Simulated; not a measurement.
# Neighbours in LaCl₃, shell by shell

LaCl₃, hexagonal, space group P6₃/m (No. 176), with a = 7.443 Å and c = 4.312 Å. Cell and atoms were relaxed with PBEsol.

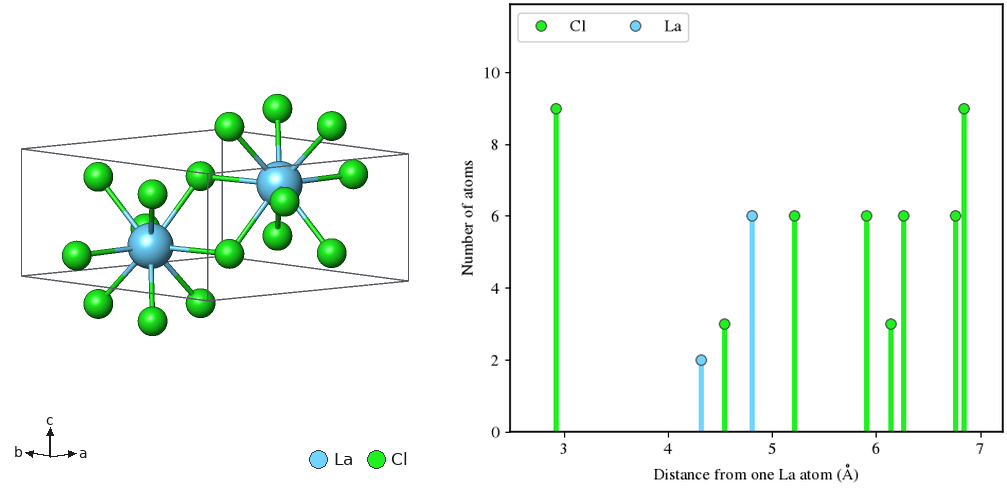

Counting outward from one La, the atoms come in shells: 9 Cl at 2.92 Å, 2 La at 4.31 Å, 3 Cl at 4.54 Å and 6 La at 4.81 Å. These are the distances at which a pair distribution function of the crystal peaks. The nearest other La atoms lie 4.31 Å away, 1.48 times as far as the first shell.

```
distance (Å)  element  atoms
       2.923       Cl      9
       4.312       La      2
       4.544       Cl      3
       4.808       La      6
       5.216       Cl      6
       5.900       Cl      6
       6.141       Cl      3
       6.264       Cl      6
       6.759       Cl      6
       6.846       Cl      9
```

The structure is taken as given: this run doesn't tell whether it is the form that the compound takes at room conditions.

Measured cost: 67 s on 1 thread of Arm Neoverse N1, shared host (cell relaxation, PBEsol, LaCl3, 8 atoms, k-mesh 4×4×6, cutoff 420 eV).
